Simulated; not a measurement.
# B₂H₂ (singlet): the correlation ladder at distance B1–B2 = 2.817 Å, cc-pVTZ, part 2 of 2

Gaussian basis; cc-pVTZ, core rule «outside noble gas», up to 2 orbitals frozen. Earlier steps stand in the parts before.

## Step 7: CCSDT(Q) on UHF

Input file in.yaml:

```yaml
crystal:
  periodic: [false, false, false]
  atoms:
    - {symbol: B, position_ang: [0.000000, 0.000000, 1.408500]}
    - {symbol: B, position_ang: [0.000000, 0.000000, -1.408500]}
    - {symbol: H, position_ang: [0.000000, 0.000000, 2.584234]}
    - {symbol: H, position_ang: [0.000000, 0.000000, -2.584234]}
basis:
  gaussian: {orbitals: cc-pVTZ}
magnetization: {spin_polarized: true, initial_magnetization: 0}
correlation: {method: ccsdt_q, electrons: outside_noble_gas}
```

Run with:

```console
$ dft run in.yaml --threads 2 --pin off --events-out ev --progress --plain --max-ram 16896MiB --backend cuda --devices 0, --max-vram 18GiB
```

What it wrote, cut to the lines that bear on the results:

```text
Functional definition: HF
  name "HF"
  cite "Fock, Z. Phys. 61, 126 (1930) doi:10.1007/BF01340294"
  parent pbe
[...]
1050 factors; integrals over basis functions are off by at most 2.0e-7 eV
[...]
mean field -1367.48811393 eV, -50.2542612703 hartree, gradient 3.5e-6 eV, S^2 1.330913; 17 other end points of the search recorded, 0 dependent functions left out
determinant -1367.48811393 eV, -50.2542612703 hartree, with singles and doubles -1372.05187671 eV, -50.4219764589 hartree
determinant -1367.24700571 eV, -50.2454007064 hartree, with singles and doubles -1371.20796983 eV, -50.3909634532 hartree
determinant -1367.18069625 eV, -50.2429638787 hartree, with singles and doubles -1371.15645673 eV, -50.3890703816 hartree
determinant -1367.09375737 eV, -50.2397689338 hartree, with singles and doubles -1371.88080389 eV, -50.4156896487 hartree
[...]
determinant -1367.09375737 eV, -50.2397689338 hartree, with singles and doubles -1372.04271061 eV, -50.4216396110 hartree
determinant -1366.86768138 eV, -50.2314607944 hartree, with singles and doubles -1372.04470736 eV, -50.4217129901 hartree
determinant -1366.86768138 eV, -50.2314607944 hartree, with singles and doubles -1372.03155219 eV, -50.4212295466 hartree
determinant -1366.25209462 eV, -50.2088383982 hartree, with singles and doubles -1372.22423908 eV, -50.4283106591 hartree
2 core orbitals not correlated: weight in the atoms' cores, before any rotation towards them, 1.000 or more for the frozen orbitals, at most 0.000 for the correlated occupied ones
reference -1367.48811393 eV, -50.2542612703 hartree; 4, 4 occupied and 82, 82 virtual orbitals, 1050 factors
second order -3.27891267 eV of doubles, -0.00000000 eV of singles
cycle   1  -3.92416510 eV  change   -6.5e-1 eV  update   8.1e-2
[...]
cycle  16  -4.75850826 eV  change   -2.2e-7 eV  update   9.4e-8
perturbative correction -0.01976708 eV, -0.0007264268 hartree
Total energy: -1372.26638927 eV, -50.4298596502 hartree
```

It took 23 s on 1 × H100 (card shared with other runs) with 2 threads of AMD EPYC 7R13, shared host; peak host memory 1 GiB.

From the report: ⟨S²⟩ of the determinant 1.331 (pure singlet: 0.00); correlation -4.7783 eV; T1 0.138; largest double amplitude 0.22. The determinant of CCSDT(Q) (⟨S²⟩ 1.33) is far from a pure spin state, so its energy mixes those of several spin states; high orders of coupled cluster remove much of that, low ones don't.

## Step 8: CASSCF and NEVPT2, 2 electrons in 2 orbitals

Changes to in.yaml since step 7:

```diff
@@ -9,3 +9,2 @@
   gaussian: {orbitals: cc-pVTZ}
-magnetization: {spin_polarized: true, initial_magnetization: 0}
-correlation: {method: ccsdt_q, electrons: outside_noble_gas}
+correlation: {method: sc_nevpt2, electrons: outside_noble_gas, active_space: {window: {electrons: 2, orbitals: 2}}}
```

Same command.

What it wrote:

```text
Functional definition: HF
  name "HF"
  cite "Fock, Z. Phys. 61, 126 (1930) doi:10.1007/BF01340294"
  parent pbe
  exchange = exact_x
  correlation = 0
502 factors; integrals over basis functions are off by at most 1.3e-3 eV
mean field evaluation 1: about -1365.6049 eV, gradient 1.0e1 eV
mean field evaluation 2: about -1365.6044 eV, gradient 1.0e1 eV
mean field evaluation 4: about -1366.2476 eV, gradient 6.5e-1 eV
mean field evaluation 8: about -1366.2521 eV, gradient 6.1e-4 eV
mean field -1366.25209521 eV, -50.2088384200 hartree, gradient 1.4e-6 eV, S^2 0.000000; 0 other end points of the search recorded, 0 dependent functions left out; unrestricted orbitals would lower it
reference -1366.25209521 eV, -50.2088384200 hartree; 6, 6 occupied and 82, 82 virtual orbitals, 502 factors
state -1367.02056980 eV, -50.2370793404 hartree
state -1367.02056980 eV, -50.2370793404 hartree; corrected -1370.66388540 eV, -50.3709687191 hartree
Total energy: -1370.66388540 eV, -50.3709687191 hartree
```

Wall time 3.9 s (1 × H100 (card shared with other runs) with 2 threads of AMD EPYC 7R13, shared host); peak host memory 0.81 GiB.

From the report: 2 determinants; active occupations 1.83, 0.17.

## Step 9: CASSCF and MRCISD+Q, 8 electrons in 10 orbitals

Changes to in.yaml since step 8:

```diff
@@ -9,2 +9,2 @@
   gaussian: {orbitals: cc-pVTZ}
-correlation: {method: sc_nevpt2, electrons: outside_noble_gas, active_space: {window: {electrons: 2, orbitals: 2}}}
+correlation: {method: fic_mrcisd_q, electrons: outside_noble_gas, active_space: {window: {electrons: 8, orbitals: 10}, shells: [{species: B, l: s, shell: 2}, {species: B, l: p, shell: 2}, {species: H, l: s, shell: 1}]}}
```

Same command.

What it wrote, cut to the lines that bear on the results:

```text
Functional definition: HF
  name "HF"
  cite "Fock, Z. Phys. 61, 126 (1930) doi:10.1007/BF01340294"
  parent pbe
[...]
1050 factors; integrals over basis functions are off by at most 2.0e-7 eV
[...]
mean field -1366.25209462 eV, -50.2088383982 hartree, gradient 1.3e-6 eV, S^2 0.000000; 0 other end points of the search recorded, 0 dependent functions left out; unrestricted orbitals would lower it
reference -1366.25209462 eV, -50.2088383982 hartree; 6, 6 occupied and 82, 82 virtual orbitals, 1050 factors
state -1369.63651522 eV, -50.3332135612 hartree
contracted CI cycle   1: correlation 0.00000000 eV, 0.0000000000 hartree, residual 1.41e1 eV
contracted CI cycle   2: correlation -2.35082557 eV, -0.0863912463 hartree, residual 3.32e0 eV
contracted CI cycle   3: correlation -2.47870577 eV, -0.0910907569 hartree, residual 8.30e-1 eV
contracted CI cycle   4: correlation -2.48688406 eV, -0.0913913036 hartree, residual 2.10e-1 eV
contracted CI cycle   5: correlation -2.48738736 eV, -0.0914097993 hartree, residual 5.75e-2 eV
contracted CI cycle   6: correlation -2.48742526 eV, -0.0914111924 hartree, residual 1.65e-2 eV
contracted CI cycle   7: correlation -2.48742842 eV, -0.0914113085 hartree, residual 4.66e-3 eV
contracted CI cycle   8: correlation -2.48742867 eV, -0.0914113177 hartree, residual 1.26e-3 eV
state -1369.63651522 eV, -50.3332135612 hartree; corrected -1372.23802919 eV, -50.4288174364 hartree
Total energy: -1372.23802919 eV, -50.4288174364 hartree
Checks for a lower state left out: starts, orbital_swaps
```

Wall time 8 s (1 × H100 (card shared with other runs) with 2 threads of AMD EPYC 7R13, shared host); peak host memory 0.92 GiB.

From the report: 5,612 determinants; active occupations 1.98, 1.98, 1.85, 1.72, 0.13, 0.13, 0.08, 0.08, 0.02, 0.02.

## Step 10: CASSCF and NEVPT2, 8 electrons in 10 orbitals

Input file in.yaml:

```yaml
crystal:
  periodic: [false, false, false]
  atoms:
    - {symbol: B, position_ang: [0.000000, 0.000000, 1.408500]}
    - {symbol: B, position_ang: [0.000000, 0.000000, -1.408500]}
    - {symbol: H, position_ang: [0.000000, 0.000000, 2.584234]}
    - {symbol: H, position_ang: [0.000000, 0.000000, -2.584234]}
basis:
  gaussian: {orbitals: cc-pVTZ}
correlation: {method: sc_nevpt2, electrons: outside_noble_gas, active_space: {window: {electrons: 8, orbitals: 10}, shells: [{species: B, l: s, shell: 2}, {species: B, l: p, shell: 2}, {species: H, l: s, shell: 1}]}}
```

The command is unchanged.

What it wrote:

```text
Functional definition: HF
  name "HF"
  cite "Fock, Z. Phys. 61, 126 (1930) doi:10.1007/BF01340294"
  parent pbe
  exchange = exact_x
  correlation = 0
1050 factors; integrals over basis functions are off by at most 2.0e-7 eV
mean field evaluation 1: about -1365.6047 eV, gradient 1.0e1 eV
mean field evaluation 2: about -1365.6043 eV, gradient 1.0e1 eV
mean field evaluation 4: about -1366.2476 eV, gradient 6.5e-1 eV
mean field evaluation 8: about -1366.2521 eV, gradient 5.9e-4 eV
mean field -1366.25209462 eV, -50.2088383982 hartree, gradient 1.3e-6 eV, S^2 0.000000; 0 other end points of the search recorded, 0 dependent functions left out; unrestricted orbitals would lower it
reference -1366.25209462 eV, -50.2088383982 hartree; 6, 6 occupied and 82, 82 virtual orbitals, 1050 factors
state -1369.63651522 eV, -50.3332135612 hartree
state -1369.63651522 eV, -50.3332135612 hartree; corrected -1371.44534684 eV, -50.3996868975 hartree
Total energy: -1371.44534684 eV, -50.3996868975 hartree
Checks for a lower state left out: starts, orbital_swaps
```

Wall time 6 s (1 × H100 (card shared with other runs) with 2 threads of AMD EPYC 7R13, shared host); peak host memory 0.82 GiB.

From the report: 5,612 determinants; active occupations 1.98, 1.98, 1.85, 1.72, 0.13, 0.13, 0.08, 0.08, 0.02, 0.02.

## Step 11: Natural occupations

Natural occupations of the CASSCF valence state about the gap (report; correlated orbitals 1 to 10): 1.984, 1.984, 1.845, 1.723, 0.131, 0.131, 0.085, 0.085, 0.017, 0.016. The count of effectively unpaired electrons, Σ n²(2 − n)², is 0.49; a single determinant of this spin has 0.

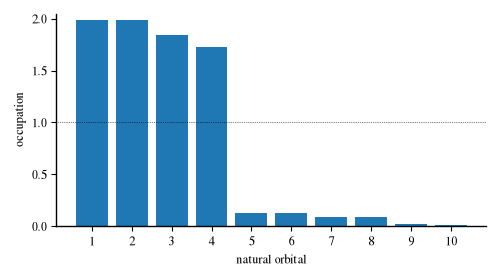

Natural occupations of the CASSCF valence state.

## Step 12: All levels against the top one

No level here is safe as a reference; RCCSDT(Q) serves as a yardstick only. Rows without a time are mean-field rows or come out of runs for another level: lower rungs of the coupled-cluster runs, CASSCF and MRCISD of the multireference runs, or the Hartree-Fock search. The times of RCCSD(T), UCCSD(T) include forces.

Differences are taken before rounding.

| method | energy from the lowest RHF (meV) | from RCCSDT(Q) (meV) | time |
| --- | --- | --- | --- |
| RHF | 0.0 | +6041.4 |  |
| UHF | -1236.0 | +4805.4 |  |
| RMP2 | -4296.2 | +1745.2 |  |
| UMP2 | -4514.9 | +1526.5 |  |
| RCCSD | -5801.7 | +239.8 |  |
| UCCSD | -5790.7 | +250.7 |  |
| RCCSD(T) | -5977.3 | +64.1 | 7.5 s |
| UCCSD(T) | -5930.0 | +111.4 | 18 s (GPU) |
| BCCD(T) | -5976.1 | +65.3 | 3.3 s |
| RCCSDT | -6034.6 | +6.9 |  |
| UCCSDT | -5994.5 | +46.9 |  |
| RCCSDT(Q) | -6041.4 | 0 | 6 s (GPU) |
| UCCSDT(Q) | -6014.3 | +27.2 | 23 s (GPU) |
| CASSCF pair | -768.5 | +5273.0 |  |
| NEVPT2 pair | -4411.8 | +1629.7 | 3.9 s (GPU) |
| CASSCF valence | -3384.4 | +2657.0 |  |
| NEVPT2 valence | -5193.3 | +848.2 | 6 s (GPU) |
| MRCISD valence | -5871.8 | +169.6 |  |
| MRCISD+Q valence | -5985.9 | +55.5 | 8 s (GPU) |

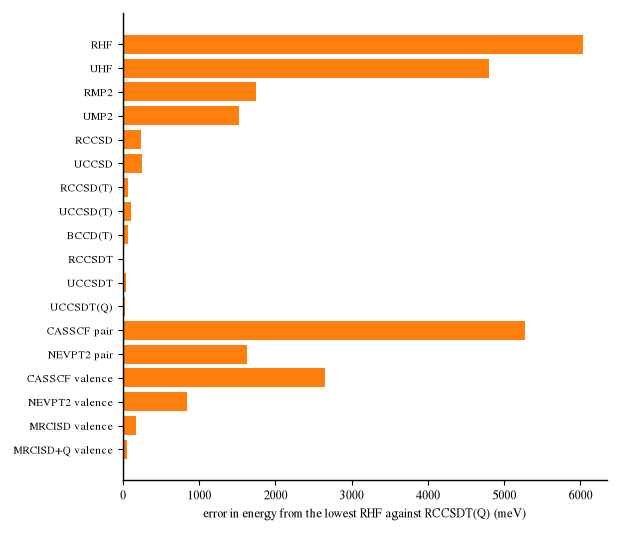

Error of each method against RCCSDT(Q).

Some runs used a GPU and others CPU threads alone; cost is compared among the GPU runs only.

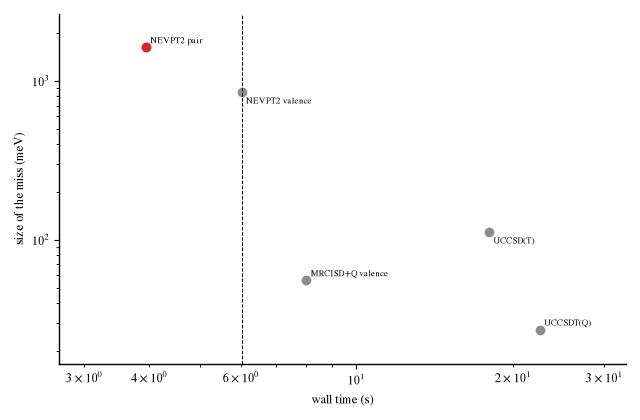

Miss against cost. Red marks the levels that no quicker level drawn beats (of those quicker than the yardstick), and the dashed line is the time of RCCSDT(Q). Times are from a shared host.

CASSCF pair lies 0.47 eV above UHF, so part of its miss isn't dynamic correlation: the space may lack open shells that UHF holds, or stand on another state.

## Step 13: Summary of results

The summary covers parts 1 to 2.

| quantity | value |
| --- | --- |
| RCCSDT(Q) from the RHF energy | -6.0414 eV |
| RMP2 from RCCSDT(Q) | +1745.2 meV |
| UMP2 from RCCSDT(Q) | +1526.5 meV |
| RCCSD from RCCSDT(Q) | +239.8 meV |
| RCCSD(T) from RCCSDT(Q) | +64.1 meV |
| UCCSD(T) from RCCSDT(Q) | +111.4 meV |
| UCCSDT(Q) from RCCSDT(Q) | +27.2 meV |
| NEVPT2 pair from RCCSDT(Q) | +1629.7 meV |
| NEVPT2 valence from RCCSDT(Q) | +848.2 meV |
| MRCISD+Q valence from RCCSDT(Q) | +55.5 meV |
| T1 diagnostic | 0.009 |
| effectively unpaired electrons | 0.49 |

What this shows: RCCSD(T) lands +64.1 meV from the yardstick (1.1 % of the correlation energy). CCSD(T) misses by +64.1 meV on the restricted determinant and by +111.4 meV on the unrestricted one; the two need not hold the same state or core. The occupations show static correlation (0.49 effectively unpaired electrons where one determinant has 0). Warnings: restricted reference is unstable; spin contamination.
